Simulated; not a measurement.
Single-point calculation of LiAl₃

- system: LiAl₃ (Pm-3m, 4 atoms in the cell)
- method: DFT, PBE, plane waves, PAW, no spin polarisation

The structure derives from a Materials Project entry. Some settings of this run were made unusual or wrong on purpose.

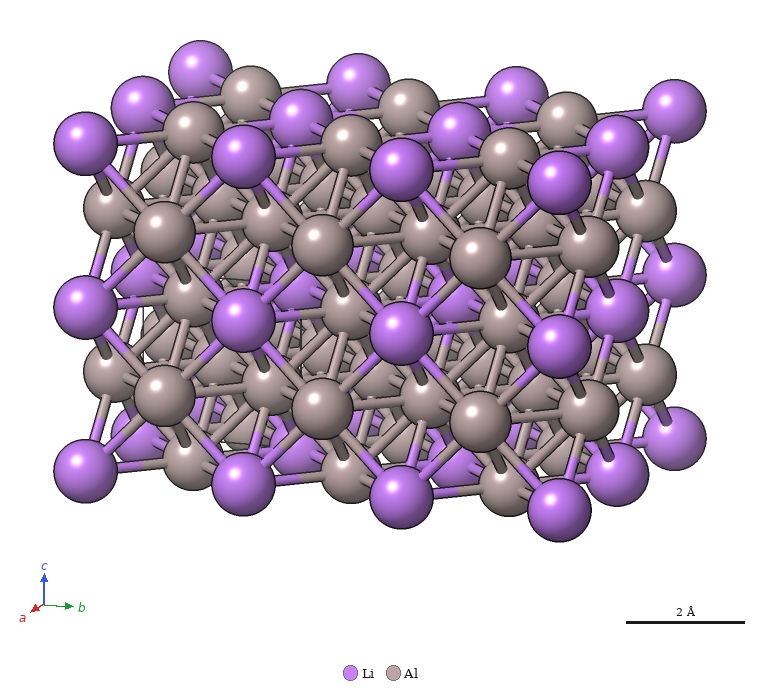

Fig. 1: The input geometry (ball-and-stick view of the cell of the calculation, repeated 2 × 3 × 2, seen slightly off an axis).

### Input file
```yaml
crystal:
  lattice:
    - [2.86701305, 0.0, 0.0]
    - [0.0, 2.86701305, 0.0]
    - [0.0, 0.0, 2.86701305]
  atoms:
    - { symbol: Li, position: [0.0, 0.0, 0.0] }
    - { symbol: Al, position: [0.5, 0.5, 0.0] }
    - { symbol: Al, position: [0.5, 0.0, 0.5] }
    - { symbol: Al, position: [0.0, 0.5, 0.5] }
basis:
  ecutwfc: 420
kpoints:
  mp_grid: { grid: [10, 10, 10] }
hamiltonian:
  xc: pbe
scf:
  occupations: { method: gaussian, width: 0.1 }
  max_iter: 60
output:
  forces: true
  eigenvalues: true
  stress: true
```

Hardware: 1 thread of an x86-64 CPU, shared host.

Launch command:
```bash
dft run input.yaml --threads 1 --pin off --max-ram 1331MiB --backend cpu --events-out ev --progress --plain --runs-dir out
```

### The program's output
```
Engine: dft, x86_64-unknown-linux-gnu
Pseudopotentials: kind: paw
Pseudopotential: Li, paw, valence charge 3, recommended cutoff 420 eV (normal), Li.paw
Pseudopotential: Al, paw, valence charge 3, recommended cutoff 420 eV (normal), Al.paw
Functional definition: PBE
  parameter kappa = 0.804
  parameter beta = 0.06672455060314922
  exchange = pbe_x(kappa = kappa, mu = beta*pi^2/3)
  correlation = pbe_c(beta = beta)
Crystal: 4 atoms, lattice volume = 23.566 Å³
Basis set: ecut = 420 eV, 461 PW (Γ), exchange–correlation on 40×40×40 points (8 copies of the dense FFT grid, shifted against one another)
Bands: 10, of which v1, the nominal top of the filled ones, is band 6 counted from 1 (5 counted from 0)
Symmetry: 48 space group operations
Space group: Pm-3m (ITA 221), of the structure as read, at distance tolerance 2.9e-5 Å
k-points: 56 of 1000
Non-local potential: Li, projectors of the file, l = 0: 3, l = 1: 2, l = 2: 1
Non-local potential: Al, projectors of the file, l = 0: 2, l = 1: 2, l = 2: 1
PAW form: soft (Blöchl's): semilocal exchange-correlation on the pseudo side does not see the compensation charge
PAW one-centre angular grid: Li, 110 points (default); XC on 64 Gauss nodes
PAW one-centre angular grid: Al, 110 points (default); XC on 64 Gauss nodes
Initial density: superposition of atomic densities (neutral atoms: chi_scale 0, normalization atom), corrected by the library's trained network
Initial wavefunctions: pseudopotential atomic-orbital guess
Functional: x = pbe(κ = 0.804, μ = 0.2195149727645171), c = pbe(β = 0.06672455060314922)
SCF iter   1: F=—  HF=-1791.117638 eV  |F-HF|=—  |Δ(HF+E_count)|=         —  Δρ=3.60e-2  dr2=4.89e-1  ethr=1.77e-3  ⟨swp⟩=10.2  Hψ=6450  notcnv=0
preconditioner: auto → none  [metal: Δε(μ)=0.013 eV  Ē_g=11.026 eV  σ=0.100 eV  W_gap=0.07  n_scr=6 (ndim 8)  ℏωp=24.2 eV  f_vac=0.000  D(μ)=1.63/eV (n_scr^D=18)  sad-step TF]
SCF iter   2: F=—  HF=-1790.979653 eV  |F-HF|=—  |Δ(HF+E_count)|=   1.38e-1  Δρ=2.01e-2  dr2=1.51e-1  ethr=1.77e-3  ⟨swp⟩=2.4  Hψ=1240  notcnv=0  defer=9
SCF iter   3: F=—  HF=-1790.923036 eV  |F-HF|=—  |Δ(HF+E_count)|=   5.66e-2  Δρ=1.06e-3  dr2=1.18e-4  ethr=1.26e-3  ⟨swp⟩=2.6  Hψ=1060  notcnv=0  defer=9
SCF iter   4: F=—  HF=-1790.923230 eV  |F-HF|=—  |Δ(HF+E_count)|=   1.93e-4  Δρ=1.56e-4  dr2=6.77e-6  ethr=9.87e-7  ⟨swp⟩=3.4  Hψ=1295  notcnv=0  defer=8
SCF iter   5: F=—  HF=-1790.922999 eV  |F-HF|=—  |Δ(HF+E_count)|=   2.31e-4  Δρ=2.01e-5  dr2=7.42e-8  ethr=8.33e-10  ⟨swp⟩=12.4  Hψ=5435  notcnv=0
SCF iter   6: F=-1790.922999 eV  HF=-1790.922999 eV  |F-HF|=4.43e-10  |Δ(HF+E_count)|=   2.49e-9  Δρ=1.87e-6  dr2=7.96e-10  ethr=6.18e-10  ⟨swp⟩=4.0  Hψ=2276  notcnv=0
SCF 1 converged in 6 iterations: F = -1790.922999 eV  dr2 = 7.96e-10
  greatest PAW one-centre occupation: 1.003 electrons in one spin orbital (limit 2), on the Li atom at site 0 (counted from 0), in its partial waves of l = 0
SCF converged after 6 iterations
Free energy (F): -1790.922999 eV
Harris-Foulkes:  -1790.922999 eV  (|F-HF|=4.43e-10)
Internal energy: -1790.917648 eV  (E = F + TS)
E sigma→0 (E₀):  -1790.920323 eV
Entropy (-TS):   -0.005351 eV (-1.338 meV/atom)
Fermi energy:    20.319368 eV
--- Per-component energies (eV) ---
  E_band       = 83.519749
  E_kinetic    = 165.608691
  E_local      = -11.690311  (includes V_loc(G=0)·N_el)
  E_nonlocal   = 24.443780
  E_hartree    = 35.554873
  E_xc         = -155.086276
  E_vxc        = -132.439592  (∫ρ·V_xc dr)
  E_paw        = -1435.251873  (= ΣΔE_a)
  E_vpaw       = -33.512432  (= ΣTr[D̂ρ^β])
  E_aug_tail   = 0.000009  (compensation charges beyond the density's cutoff)
  E_ewald      = -414.496541
  E_smearing   = -0.005351  (= −TS)
  E_closure    = 0.000000  (closes the sum)
  Σ components = -1790.922999   (vs F -1790.922999, Δ=0.00e0)
--- Forces (eV/Å), atoms counted from 1 ---
  atom   1  Li    -0.00000000     0.00000000     0.00000000
  atom   2  Al    -0.00000000    -0.00000000     0.00000000
  atom   3  Al    -0.00000000    -0.00000000     0.00000000
  atom   4  Al     0.00000000    -0.00000000     0.00000000
  max |Σ_I F_I| component: 1.81e-30 eV/Å
--- Stress (GPa, compression-positive) ---
      464.776805       0.000000       0.000000
        0.000000     464.776805       0.000000
        0.000000       0.000000     464.776805
  P = ⅓ Tr σ = 464.7768 GPa (4647.768 kbar)
--- Band table (eV; the first three rows and the last of 56) ---
  k-point 0: bands = ["-26.7165", "3.9779", "17.2352", "17.2352", "17.2352", "19.0734", "19.9999", "19.9999", "28.2079", "28.2079"]
  k-point 1: bands = ["-26.7128", "4.1128", "15.6412", "17.3620", "17.3620", "19.1972", "20.1175", "21.7111", "27.2707", "27.2707"]
  k-point 2: bands = ["-26.7032", "4.5079", "13.5000", "17.7431", "17.7431", "19.1109", "20.4423", "24.6722", "25.4590", "25.4590"]
  k-point 55: bands = ["-26.6390", "12.1872", "13.4323", "13.4323", "13.4323", "16.4204", "16.4204", "16.4204", "21.3729", "39.1008"]
```

### What the run reported

| quantity | value |
| --- | --- |
| outcome | converged |
| space group (tolerance 0.01 Å) | Pm-3m (221) |
| electrons treated | 12 |
| free energy | −1790.9230 eV |
| Fermi energy | 20.319 eV |
| gap on the k-point mesh | none (metallic) |
| pressure | 464.78 GPa |
| largest force (length of the vector) | under 0.001 eV/Å |
| wall time | 3.5 s |
| peak memory | 0.29 GiB |

### Diagnosis

A setting was made wrong on purpose: a lattice far too small (`crystal.lattice`). The atoms are squeezed together and the pressure is enormous. The run converged all the same; its numbers are those of the faulty input and shouldn't be used.
